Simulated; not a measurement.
# W: superlattices

This session works out the formation energy and gap of short-period superlattices, starting from W.

Method: DFT PBE, scalar-relativistic, plane waves, PAW.

3 further runs of the same task are left out: 1 that didn't finish, 2 set aside as unsound or not needed.

### Step 1. The starting structure

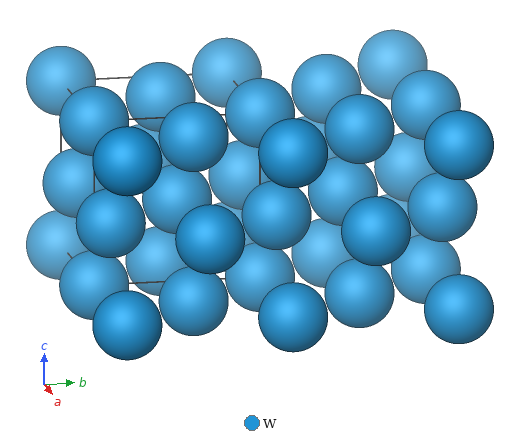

Start, viewed slightly off an axis; tungsten blue. 2×2×1 cells are drawn. Atoms on the faces are drawn again on the opposite ones. The cell drawn here is the conventional one.

Coordinates:

```cif
data_structure
_symmetry_space_group_name_H-M 'P 1'
_symmetry_Int_Tables_number 1
_cell_length_a 2.8546
_cell_length_b 2.8546
_cell_length_c 2.8546
_cell_angle_alpha 60.000
_cell_angle_beta 60.000
_cell_angle_gamma 60.000
_cell_volume 16.45
loop_
_atom_site_label
_atom_site_type_symbol
_atom_site_fract_x
_atom_site_fract_y
_atom_site_fract_z
_atom_site_occupancy
W1 W 0.00000 0.00000 0.00000 1
```

This cell was relaxed beforehand with the same method: volume 16.45 Å³/atom, gap on the mesh none (metal).

### Step 2. The partner compound

Zn is put into the same structure and relaxed.

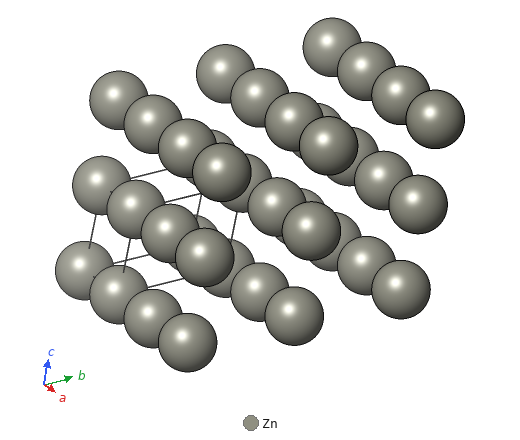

The starting cell, seen slightly off an axis (zinc grey). 3×2×2 cells are drawn; atoms on the faces stand again on the opposite ones.

### Step 3. Quick check of gap, pressure and forces (Zn)

The input, input.yaml:

```yaml
crystal:
  lattice:
    - [0.0, 1.9536485107, 1.9536485107]
    - [1.9536485107, 0.0, 1.9536485107]
    - [1.9536485107, 1.9536485107, 0.0]
  atoms:
    - { symbol: Zn, position: [0.0, 0.0, 0.0] }
basis:
  ecutwfc: 420
kpoints:
  mp_grid: { grid: [8, 8, 8] }
hamiltonian:
  xc: pbe
scf:
  occupations: { method: gaussian, width: 0.1 }
output:
  forces: true
  stress: true
  eigenvalues: true
```

Command:

```
$ dft run input.yaml --threads 2 --pin off --max-ram 5120MiB --backend cpu --events-out ev --progress --plain --runs-dir out
```

The log of the run, cut to the lines that bear on the results:

```text
[...]
SCF converged after 6 iterations
Free energy (F): -3319.000357 eV
[...]
E sigma→0 (E₀):  -3318.999632 eV
Entropy (-TS):   -0.001450 eV (-1.450 meV/atom)
Fermi energy:    10.974142 eV
[...]
--- Forces (eV/Å), atoms counted from 1 ---
  atom   1  Zn    -0.00000000    -0.00000000    -0.00000000
[...]
--- Stress (GPa, compression-positive) ---
        1.450522      -0.000000      -0.000000
       -0.000000       1.450522      -0.000000
        0.000000       0.000000       1.450522
  P = ⅓ Tr σ = 1.4505 GPa (14.505 kbar)
--- Band table (eV; the first three rows and the last of 29) ---
  k-point 0: bands = ["0.8056", "3.6638", "3.6638", "3.6638", "4.0581", "4.0581", "29.7271", "29.7271", "29.7271", "29.9407"]
[...]
```

Wall time 0.33 s (2 threads of Arm Neoverse V1, shared host); peak memory 0.25 GiB.

Read-out: pressure 1.5 GPa, largest force 0.00 eV/Å, gap on this mesh none (metal). By this gap the next run takes a mesh of 18×18×18.

### Step 4. Relaxing cell and atoms (Zn)

Changes to input.yaml since step 3:

```diff
@@ -10,3 +10,3 @@
 kpoints:
-  mp_grid: { grid: [8, 8, 8] }
+  mp_grid: { grid: [18, 18, 18] }
 hamiltonian:
@@ -19 +19,10 @@
   eigenvalues: true
+  write_density: true
+  write_potential: true
+  elf: true
+  volumetric_format: npy
+relax:
+  adjacent_minimum: "off"
+  f_tol: 0.005
+  max_steps: 80
+  cell: { stress_tol: 0.05 }
```

Command:

```
$ dft run input.yaml --threads 2 --pin off --max-ram 5120MiB --backend cpu --events-out ev --progress --plain --runs-dir out
```

The log of the run:

```text
Warning: RAYON_NUM_THREADS=2 ignored (pool sized by the plan → 2); use --threads N
Engine: dft, aarch64-unknown-linux-gnu
Pseudopotentials: kind: paw
Pseudopotential: Zn, paw, valence charge 12, recommended cutoff 420 eV (normal), Zn.paw
Functional definition: PBE
  parameter kappa = 0.804
  parameter beta = 0.06672455060314922
  exchange = pbe_x(kappa = kappa, mu = beta*pi^2/3)
  correlation = pbe_c(beta = beta)
Crystal: 1 atoms, lattice volume = 14.913 Å³
Basis set: ecut = 420 eV, 283 PW (Γ), exchange–correlation on 40×40×40 points (8 copies of the dense FFT grid, shifted against one another)
Bands: 10, of which v1, the nominal top of the filled ones, is band 6 counted from 1 (5 counted from 0)
Symmetry: 48 space group operations
Space group: Fm-3m (ITA 225), of the structure as read, at distance tolerance 2.5e-5 Å
k-points: 195 of 5832
Non-local potential: Zn, projectors of the file, l = 0: 2, l = 1: 2, l = 2: 3, l = 3: 1
PAW form: soft (Blöchl's): semilocal exchange-correlation on the pseudo side does not see the compensation charge
PAW one-centre angular grid: Zn, 590 points (default); XC on 64 Gauss nodes
Initial density: superposition of atomic densities (neutral atoms: chi_scale 0, normalization atom), corrected by the library's trained network
Initial wavefunctions: pseudopotential atomic-orbital guess
Functional: x = pbe(κ = 0.804, μ = 0.2195149727645171), c = pbe(β = 0.06672455060314922)
SCF iter   1: F=—  HF=-3319.006560 eV  |F-HF|=—  |Δ(HF+E_count)|=         —  Δρ=1.80e-3  dr2=3.30e-4  ethr=1.77e-3  ⟨swp⟩=4.9  Hψ=12408  notcnv=0
preconditioner: auto → none  [insulator: Δε(μ)=0.103 eV  Ē_g=17.215 eV  σ=0.100 eV  W_gap=0.53  n_scr=0 (ndim 8)  ℏωp=33.3 eV  f_vac=0.000  D(μ)=0.26/eV (n_scr^D=0)  ε∞_Penn≈4.7]
SCF iter   2: F=—  HF=-3319.006505 eV  |F-HF|=—  |Δ(HF+E_count)|=   5.52e-5  Δρ=2.05e-3  dr2=2.95e-4  ethr=2.75e-6  ⟨swp⟩=2.0  Hψ=4680  notcnv=0
SCF iter   3: F=—  HF=-3319.006372 eV  |F-HF|=—  |Δ(HF+E_count)|=   1.33e-4  Δρ=5.70e-4  dr2=1.62e-5  ethr=2.46e-6  ⟨swp⟩=2.0  Hψ=2874  notcnv=0
SCF iter   4: F=—  HF=-3319.006378 eV  |F-HF|=—  |Δ(HF+E_count)|=   5.92e-6  Δρ=7.36e-5  dr2=5.65e-7  ethr=1.35e-7  ⟨swp⟩=2.0  Hψ=3104  notcnv=0
SCF iter   5: F=—  HF=-3319.006378 eV  |F-HF|=—  |Δ(HF+E_count)|=   8.53e-8  Δρ=3.70e-5  dr2=1.21e-7  ethr=4.71e-9  ⟨swp⟩=2.1  Hψ=3120  notcnv=0
SCF iter   6: F=-3319.006378 eV  HF=-3319.006378 eV  |F-HF|=1.94e-8  |Δ(HF+E_count)|=   3.66e-8  Δρ=1.42e-5  dr2=1.69e-8  ethr=8.33e-10  ⟨swp⟩=7.0  Hψ=9560  notcnv=0
SCF 1 converged in 6 iterations: F = -3319.006378 eV  dr2 = 1.69e-8
relax step   1: F+E_penalty+E_count = -3319.00637782 eV  Δ(F+E_penalty+E_count) = +0.000e0 eV  max|allowed force component| = 0.000e0 eV/Å  Δτ_max = 0.0000 Å  P = +1.159 GPa  Ω = 14.913 Å³  (6 SCF iters, dr2 threshold 1.00e-7 eV, accepted)
Crystal: 1 atoms, lattice volume = 15.075 Å³
Initial density: handed on by an earlier stage of this run
Initial wavefunctions: those handed on with the density
iter 1 solved again at ethr=1.39e-6 eV; its pass at ethr=3.10e-3 eV (dr2=1.67e-4 eV) is discarded
SCF iter   1: F=—  HF=-3319.007074 eV  |F-HF|=—  |Δ(HF+E_count)|=         —  Δρ=1.18e-3  dr2=1.44e-4  ethr=1.39e-6  ⟨swp⟩=2.1  Hψ=17251  notcnv=0
preconditioner: auto → none  [insulator: Δε(μ)=0.099 eV  Ē_g=17.118 eV  σ=0.100 eV  W_gap=0.51  n_scr=0 (ndim 8)  ℏωp=33.1 eV  f_vac=0.000  D(μ)=0.26/eV (n_scr^D=0)  ε∞_Penn≈4.7]
SCF iter   2: F=—  HF=-3319.007042 eV  |F-HF|=—  |Δ(HF+E_count)|=   3.22e-5  Δρ=4.98e-4  dr2=1.53e-5  ethr=1.20e-6  ⟨swp⟩=2.0  Hψ=2997  notcnv=0
SCF iter   3: F=—  HF=-3319.007028 eV  |F-HF|=—  |Δ(HF+E_count)|=   1.40e-5  Δρ=1.40e-4  dr2=2.75e-6  ethr=1.27e-7  ⟨swp⟩=2.0  Hψ=3089  notcnv=0
SCF iter   4: F=-3319.007027 eV  HF=-3319.007027 eV  |F-HF|=5.67e-9  |Δ(HF+E_count)|=   1.18e-6  Δρ=1.97e-5  dr2=3.26e-8  ethr=8.33e-10  ⟨swp⟩=5.9  Hψ=10960  notcnv=0
SCF 2 converged in 4 iterations: F = -3319.007027 eV  dr2 = 3.26e-8
relax step   2: F+E_penalty+E_count = -3319.00702718 eV  Δ(F+E_penalty+E_count) = -6.494e-4 eV  max|allowed force component| = 0.000e0 eV/Å  Δτ_max = 0.0000 Å  P = +0.371 GPa  Ω = 15.075 Å³  energy of the carried Pulay correction = -1.201e-4 eV  (4 SCF iters, dr2 threshold 1.00e-7 eV, accepted)
Crystal: 1 atoms, lattice volume = 15.153 Å³
Basis set: ecut = 420 eV, 307 PW (Γ), exchange–correlation on 40×40×40 points (8 copies of the dense FFT grid, shifted against one another)
iter 1 solved again at ethr=3.13e-7 eV; its pass at ethr=3.10e-3 eV (dr2=3.76e-5 eV) is discarded
SCF iter   1: F=—  HF=-3319.007071 eV  |F-HF|=—  |Δ(HF+E_count)|=         —  Δρ=5.43e-4  dr2=3.18e-5  ethr=3.13e-7  ⟨swp⟩=2.1  Hψ=17082  notcnv=0
preconditioner: auto → none  [insulator: Δε(μ)=0.098 eV  Ē_g=17.063 eV  σ=0.100 eV  W_gap=0.50  n_scr=0 (ndim 8)  ℏωp=33.0 eV  f_vac=0.000  D(μ)=0.25/eV (n_scr^D=0)  ε∞_Penn≈4.8]
SCF iter   2: F=—  HF=-3319.007066 eV  |F-HF|=—  |Δ(HF+E_count)|=   5.15e-6  Δρ=2.38e-4  dr2=3.41e-6  ethr=2.65e-7  ⟨swp⟩=2.0  Hψ=2993  notcnv=0
SCF iter   3: F=—  HF=-3319.007062 eV  |F-HF|=—  |Δ(HF+E_count)|=   3.29e-6  Δρ=6.64e-5  dr2=6.38e-7  ethr=2.84e-8  ⟨swp⟩=2.0  Hψ=3088  notcnv=0
SCF iter   4: F=-3319.007062 eV  HF=-3319.007062 eV  |F-HF|=4.65e-9  |Δ(HF+E_count)|=   2.53e-7  Δρ=1.22e-5  dr2=1.05e-8  ethr=8.33e-10  ⟨swp⟩=5.7  Hψ=10753  notcnv=0
SCF 3 converged in 4 iterations: F = -3319.007062 eV  dr2 = 1.05e-8
relax step   3: F+E_penalty+E_count = -3319.00706204 eV  Δ(F+E_penalty+E_count) = -3.486e-5 eV  max|allowed force component| = 0.000e0 eV/Å  Δτ_max = 0.0000 Å  P = +0.011 GPa  Ω = 15.153 Å³  energy of the carried Pulay correction = -1.771e-4 eV  (4 SCF iters, dr2 threshold 1.00e-7 eV, accepted)
Initial wavefunctions: pseudopotential atomic-orbital guess (no wavefunctions were taken with the density)
iter 1 solved again at ethr=8.18e-7 eV; its pass at ethr=3.10e-3 eV (dr2=9.82e-5 eV) is discarded
SCF iter   1: F=—  HF=-3319.006901 eV  |F-HF|=—  |Δ(HF+E_count)|=         —  Δρ=7.64e-4  dr2=1.88e-6  ethr=8.18e-7  ⟨swp⟩=2.1  Hψ=17125  notcnv=0
preconditioner: auto → none  [insulator: Δε(μ)=0.098 eV  Ē_g=17.056 eV  σ=0.100 eV  W_gap=0.51  n_scr=0 (ndim 8)  ℏωp=33.0 eV  f_vac=0.000  D(μ)=0.25/eV (n_scr^D=0)  ε∞_Penn≈4.8]
SCF iter   2: F=—  HF=-3319.007157 eV  |F-HF|=—  |Δ(HF+E_count)|=   2.56e-4  Δρ=3.83e-4  dr2=5.34e-7  ethr=1.57e-8  ⟨swp⟩=1.9  Hψ=2747  notcnv=0
SCF iter   3: F=—  HF=-3319.007242 eV  |F-HF|=—  |Δ(HF+E_count)|=   8.43e-5  Δρ=5.68e-5  dr2=1.98e-7  ethr=4.45e-9  ⟨swp⟩=2.1  Hψ=3008  notcnv=0
SCF iter   4: F=—  HF=-3319.007242 eV  |F-HF|=—  |Δ(HF+E_count)|=   3.61e-7  Δρ=9.37e-6  dr2=4.47e-10  ethr=1.65e-9  ⟨swp⟩=2.0  Hψ=2954  notcnv=0
SCF iter   5: F=—  HF=-3319.007242 eV  |F-HF|=—  |Δ(HF+E_count)|=   4.98e-8  Δρ=8.33e-7  dr2=3.55e-11  ethr=3.73e-12  ⟨swp⟩=2.0  Hψ=3063  notcnv=0
SCF iter   6: F=-3319.007242 eV  HF=-3319.007242 eV  |F-HF|=4.55e-13  |Δ(HF+E_count)|=  2.59e-10  Δρ=7.92e-8  dr2=6.88e-13  ethr=1.00e-12  ⟨swp⟩=4.9  Hψ=7115  notcnv=0
SCF 4 converged in 6 iterations: F = -3319.007242 eV  dr2 = 6.88e-13
relax step   4: F+E_penalty+E_count = -3319.00724207 eV  Δ(F+E_penalty+E_count) = -1.800e-4 eV  max|allowed force component| = 0.000e0 eV/Å  Δτ_max = 0.0000 Å  P = +0.018 GPa  Ω = 15.153 Å³  stress off target by 1.76e-2 GPa  SCF on the basis re-selected at this cell (its energy is not comparable with the rows above)  (6 SCF iters)
basis re-selected at this cell: Δ(F+E_penalty+E_count) = -1.800e-4 eV, ΔP = +0.006 GPa vs the last step (what re-selecting the basis moved, of the pressure what is left beyond the Pulay correction that the steps carried, after the strain that the cell walked since its last selection, with what the two solves' SCF thresholds leave and, on support functions, any second-order correction that the steps lacked; it is no measure of the basis error at this ecutwfc). This SCF's stress stands 1.76e-2 GPa from its target on what of the cell is left free (relax.cell.stress_tol is 5.00e-2 GPa) and its largest allowed force component is 0.00e0 eV/Å (relax.f_tol is 5.00e-3 eV/Å): within both
SCF converged after 6 iterations
Free energy (F): -3319.007242 eV
Harris-Foulkes:  -3319.007242 eV  (|F-HF|=4.55e-13)
Internal energy: -3319.005979 eV  (E = F + TS)
E sigma→0 (E₀):  -3319.006611 eV
Entropy (-TS):   -0.001263 eV (-1.263 meV/atom)
Fermi energy:    10.992191 eV
--- Per-component energies (eV) ---
  E_band       = 49.901368
  E_kinetic    = 130.949572
  E_local      = -1528.656175  (includes V_loc(G=0)·N_el)
  E_nonlocal   = 610.694882
  E_hartree    = 640.696245
  E_xc         = -137.677860
  E_vxc        = -52.563222  (∫ρ·V_xc dr)
  E_paw        = -1824.901941  (= ΣΔE_a)
  E_vpaw       = -391.915813  (= ΣTr[D̂ρ^β])
  E_aug_tail   = -0.000371  (compensation charges beyond the density's cutoff)
  E_ewald      = -1210.110330
  E_smearing   = -0.001263  (= −TS)
  E_closure    = -0.000000  (closes the sum)
  Σ components = -3319.007242   (vs F -3319.007242, Δ=0.00e0)
--- Forces (eV/Å), atoms counted from 1 ---
  atom   1  Zn    -0.00000000     0.00000000     0.00000000
  max |Σ_I F_I| component: 2.67e-32 eV/Å
--- Stress (GPa, compression-positive) ---
        0.017612       0.000000       0.000000
        0.000000       0.017612       0.000000
        0.000000       0.000000       0.017612
  P = ⅓ Tr σ = 0.0176 GPa (0.176 kbar)
--- Band table (eV; the first three rows and the last of 195) ---
  k-point 0: bands = ["0.6915", "3.4593", "3.4593", "3.4593", "3.8411", "3.8411", "29.2655", "29.2655", "29.2655", "29.5904"]
  k-point 1: bands = ["0.7848", "3.4514", "3.4701", "3.4701", "3.8379", "3.8379", "27.4896", "28.9476", "28.9476", "29.4756"]
  k-point 2: bands = ["1.0607", "3.4332", "3.4980", "3.4980", "3.8322", "3.8322", "24.8108", "28.3373", "28.3373", "29.3845"]
  k-point 194: bands = ["3.1011", "3.2546", "3.4726", "3.8748", "4.1986", "12.6902", "13.9640", "14.0158", "15.2916", "31.5142"]
--- Relaxed structure (3 steps of the walk, 3 accepted, 1 SCFs on fresh bases) ---
  F+E_penalty+E_count = -3319.00724207 eV   max|allowed force component| = 0.000e0 eV/Å   (the final SCF, on the basis selected at the relaxed cell)
  cell:  # Å, volume = 15.1529 Å³
    - [-3.1846075205597433e-34, 1.9640638750428063, 1.9640638750428063]
    - [1.9640638750428063, -4.585834829606031e-34, 1.9640638750428063]
    - [1.9640638750428063, 1.9640638750428063, 1.9107645123358464e-34]
  atoms:
    - { symbol: Zn, position: [0.0, 0.0, 0.0] }
```

Wall time 4.9 s (2 threads of Arm Neoverse V1, shared host); peak memory 0.31 GiB.

The steps of the relaxation:

```
step  energy from step 1 (eV/cell)  largest force component (eV/Å)  pressure (GPa)  volume (Å³)
   1                        0.0000                          0.0000            1.16        14.91
   2                       -0.0006                          0.0000            0.37        15.08
   3                       -0.0007                          0.0000            0.01        15.15
   4                       -0.0009                          0.0000            0.02        15.15
```

Step 1 is the start. Step 4 repeats the geometry before on a plane-wave basis chosen anew for that cell, so the energy can jump there without any move; the table keeps such jumps.

| input's cell | before | after | change |
| --- | --- | --- | --- |
| a (Å) | 2.763 | 2.778 | +0.5 % |
| b (Å) | 2.763 | 2.778 | +0.5 % |
| c (Å) | 2.763 | 2.778 | +0.5 % |
| volume (Å³/atom) | 14.91 | 15.15 | +1.6 % |

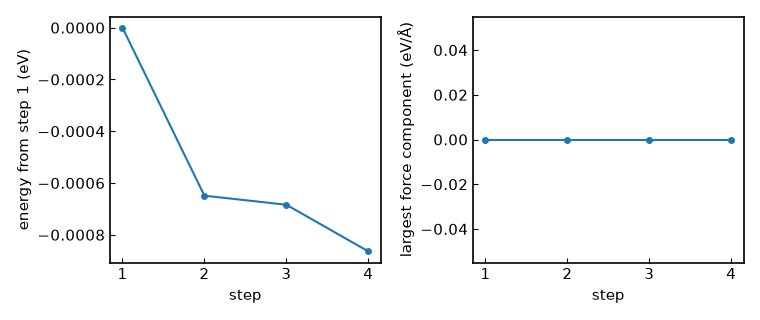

How energy and force went from step to step.

Axes a, b and c in the maps are those of this run's conventional cell (a, b, c = 3.928, 3.928, 3.928 Å).

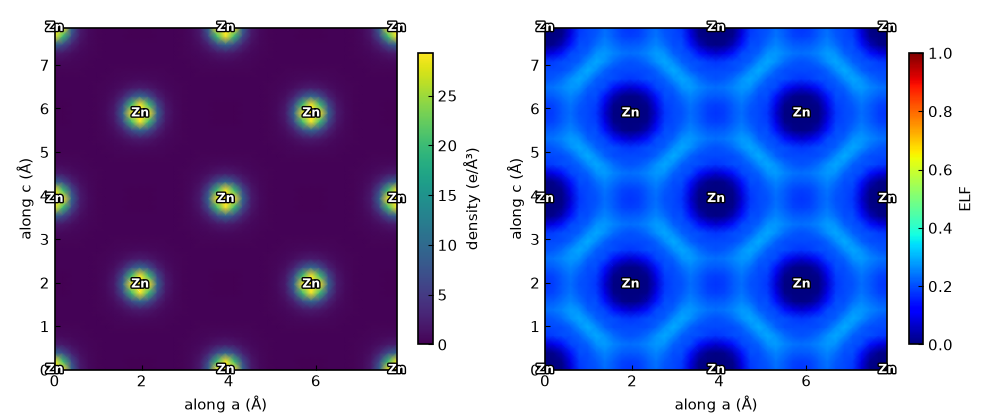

Density (left) and ELF (right) in a lattice plane of the grid's cell (edges 3.93 and 3.93 Å, at 0.000 of the third edge), which holds Zn. Only atoms in the plane are labelled; the density scale stops at 29.29 e/Å³. Both are smooth fields of the valence electrons: close to the nuclei they are not physical.

### Step 5. Variant: mp_grid.grid [6, 6, 6]

Changes to input.yaml since step 4:

```diff
@@ -10,3 +10,3 @@
 kpoints:
-  mp_grid: { grid: [18, 18, 18] }
+  mp_grid: { grid: [6, 6, 6] }
 hamiltonian:
@@ -17,8 +17,4 @@
   forces: true
+  eigenvalues: true
   stress: true
-  eigenvalues: true
-  write_density: true
-  write_potential: true
-  elf: true
-  volumetric_format: npy
 relax:
```

Command:

```
$ dft run input.yaml --threads 2 --pin off --max-ram 5120MiB --backend cpu --events-out ev --progress --plain --runs-dir out
```

The log of the run, cut to the lines that bear on the results:

```text
Warning: RAYON_NUM_THREADS=2 ignored (pool sized by the plan → 2); use --threads N
[...]
[... 3 set-up lines as earlier in the session ...]
[...]
Crystal: 1 atoms, lattice volume = 14.913 Å³
Basis set: ecut = 420 eV, 283 PW (Γ), exchange–correlation on 40×40×40 points (8 copies of the dense FFT grid, shifted against one another)
[...]
--- Relaxed structure (3 steps of the walk, 3 accepted, 1 SCFs on fresh bases) ---
  F+E_penalty+E_count = -3318.87331932 eV   max|allowed force component| = 0.000e0 eV/Å   (the final SCF, on the basis selected at the relaxed cell)
  cell:  # Å, volume = 14.9937 Å³
    - [4.309172051257404e-34, 1.9571600761120747, 1.9571600761120747]
    - [1.9571600761120747, 1.1464587074015081e-34, 1.9571600761120747]
    - [1.9571600761120747, 1.9571600761120747, -5.31431379993407e-35]
  atoms:
    - { symbol: Zn, position: [0.0, 0.0, 0.0] }
```

It took 0.89 s on 2 threads of Arm Neoverse V1, shared host; peak memory 0.25 GiB.

```
    run     ending    energy change  pressure (GPa)  gap (eV)  force (eV/Å)  cycles    time
 step 4  converged                0             0.0      0.00          0.00       -   4.9 s
variant  converged  +133.9 meV/atom             0.0      0.00          0.00       -  0.89 s
```

Changing the k-point mesh moves the energy by +133.9 meV/atom, and the final volume goes from 15.15 to 14.99 Å³. Sampling errors of the energy have no fixed sign. The variant is not converged in its settings.

### Step 6. The 2/2 superlattice along [001]

m/n counts planes of the exchanged element. Cell and atoms relax; the formation energy counts from both relaxed end members (-10384.3398 eV an atom, and -3319.0066 eV an atom for Zn).

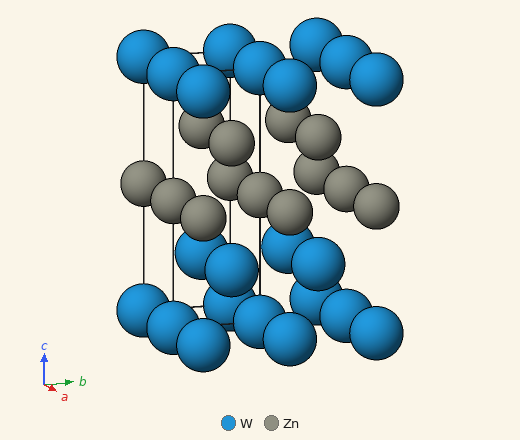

The cell before any run, seen slightly off an axis (tungsten blue, zinc grey). 2×2×1 cells are drawn; atoms on the faces stand again on the opposite ones.

### Step 7. Relaxation

The input, input.yaml:

```yaml
crystal:
  lattice:
    - [2.8161001253, 0.0, 0.0]
    - [0.0, 2.8161001253, 0.0]
    - [0.0, 0.0, 7.9651339805]
  atoms:
    - { symbol: W, position: [0.0, 0.0, 0.0] }
    - { symbol: W, position: [0.5, 0.5, 0.25] }
    - { symbol: Zn, position: [0.0, 0.0, 0.5] }
    - { symbol: Zn, position: [0.5, 0.5, 0.75] }
basis:
  ecutwfc: 420
kpoints:
  mp_grid: { grid: [12, 12, 6] }
hamiltonian:
  xc: pbe
scf:
  occupations: { method: gaussian, width: 0.1 }
output:
  forces: true
  stress: true
  eigenvalues: true
  populations: true
relax:
  adjacent_minimum: "off"
  f_tol: 0.01
  max_steps: 45
  cell: { stress_tol: 0.05 }
```

Command:

```
$ dft run input.yaml --threads 2 --pin off --max-ram 5120MiB --backend cpu --events-out ev --progress --plain --runs-dir out
```

The log of the run, cut to the lines that bear on the results:

```text
Warning: RAYON_NUM_THREADS=2 ignored (pool sized by the plan → 2); use --threads N
[...]
[... 1 set-up line as earlier in the session ...]
Pseudopotential: W, paw, valence charge 14, recommended cutoff 420 eV (normal), W.paw
[... 2 set-up lines as earlier in the session ...]
[...]
Crystal: 4 atoms, lattice volume = 63.167 Å³
[...]
relax step   5: F+E_penalty+E_count = -27406.60697548 eV  Δ(F+E_penalty+E_count) = -4.650e-3 eV  max|allowed force component| = 6.892e-2 eV/Å  Δτ_max = 0.0203 Å  P = +0.479 GPa  Ω = 61.319 Å³  energy of the carried Pulay correction = +1.061e-3 eV  (6 SCF iters, dr2 threshold 4.00e-7 eV, accepted)
[...]
SCF iter   6: F=—  HF=-27406.612768 eV  |F-HF|=—  |Δ(HF+E_count)|=   2.12e-6  Δρ=2.48e-5  dr2=2.67e-6  ethr=3.46e-8  ⟨swp⟩=1.3  Hψ=3627  notcnv=0
```

(Continued in part 2 of 4.)
